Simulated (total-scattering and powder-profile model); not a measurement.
# Distances between atoms in CsAuBr₃: the function G(r)

CsAuBr₃ (space group I4/mmm, No. 139); a = 7.759 Å and c = 11.308 Å. G(r) = 4πr(ρ(r) − ρ₀) was simulated for neutrons from the atoms' positions and thermal motion, cut at Q = 35 Å⁻¹ as a measurement would be.

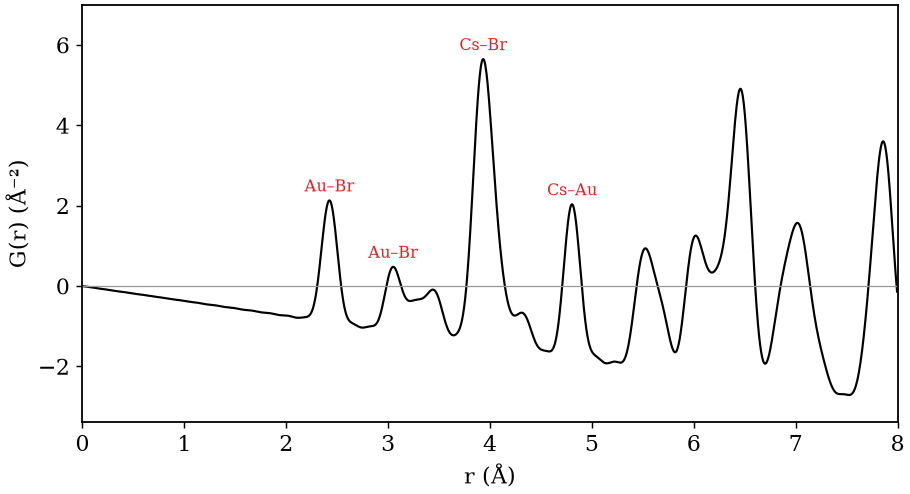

The first peak, at 2.42 Å, comes from Au–Br pairs: in the structure Au has on average three Br neighbours at 2.40 to 2.44 Å. Next come Au–Br pairs at 3.05 Å. Below the first distance there are no pairs, so G(r) falls along −4πρ₀r, here with ρ₀ = 0.029 atoms/Å³; the ripples on that line and between the peaks come from the cut at Q = 35 Å⁻¹.

```
 pair  distance (Å)  neighbours per first atom
Au–Br  2.40 to 2.44                          3
Au–Br          3.05                          2
Au–Br          3.25                          1
Br–Br          3.45                        1.3
Br–Br          3.88                        2.7
Cs–Br  3.90 to 3.95                         12
Br–Br          4.07                        2.7
```
